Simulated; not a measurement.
# Absorption coefficient of Li₂PbSiS₄

Li₂PbSiS₄ (space group I4̄2m, No. 121); a = 6.462 Å and c = 7.733 Å. The response was computed with r²SCAN, for independent particles, on a mesh of 6 × 6 × 6 k-points, with Gaussian lines of 0.17 eV full width. The curve follows from the dielectric function for the field across the optic axis.

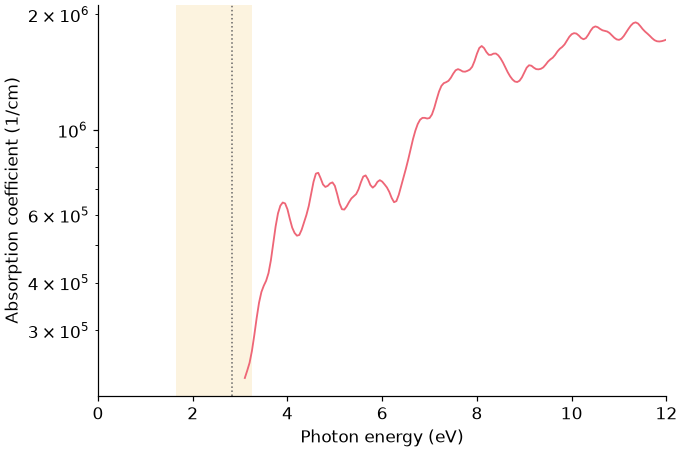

The dotted line marks the smallest vertical gap on the mesh, 2.82 eV. The absorption curve is drawn from 3.1 eV on, since nearer the gap the width of the lines shapes it. At 4.0 eV the coefficient is 620000 per cm, so the intensity falls to 1/e within 16.1 nm. Visible light is shaded.

Weak waves in the curves can still stem from the k-mesh. The attraction between electron and hole is left out; it would move strength to lower energies. Local fields are left out too. r²SCAN as a rule gives too small a gap, so direct absorption probably starts at a higher energy in the real crystal. Spin–orbit coupling, sizeable for Pb, isn't included.

Cost of the run (SCF and optical response, r2SCAN, Li2SiPbS4, 8 atoms, k-mesh 5×5×5, cutoff 500 eV, dense mesh 6×6×6): 1.7 min of wall time on 4 threads of Intel Xeon at 2.70GHz, shared host.
